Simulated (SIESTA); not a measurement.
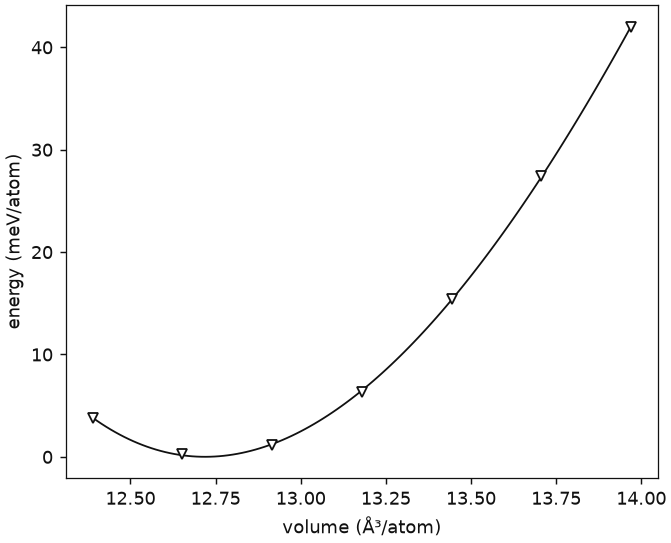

Plotted: energy against volume for LiRh, space group P-6m2 (No. 187).

Cell as given: a = 2.652 Å, b = 2.652 Å, c = 4.327 Å, α = 90.00°, β = 90.00°, γ = 120.00°; 2 atoms.

Computed with SIESTA 5.4.2: DFT in numerical atomic orbitals with pseudopotentials, no spin polarisation; energies at scaled volumes of the given cell, shape and fractions fixed, counted from the fit's minimum, third-order Birch-Murnaghan fit. Level: BLYP with D3(BJ).

k mesh 11×11×6; occupations Fermi–Dirac; smearing width 0.05 eV; potentials PseudoDojo 0.4 standard, converted to PSML; program settings basis DZP, mesh cutoff 800 Ry.

What equilibrium volume and bulk modulus follow from the curve?

Answer. A third-order Birch–Murnaghan fit gives V0 = 12.72 Å³/atom, B0 = 135 GPa and B′ = 5.6.

Caveats: shape and atomic fractions are frozen while scaling, which makes layered, chain and framework solids too stiff.

The BLYP+D3(BJ) equation of state behind this (2 atoms in its input) took 5.2 min on one thread of Arm Neoverse V2. The host was shared with other jobs.
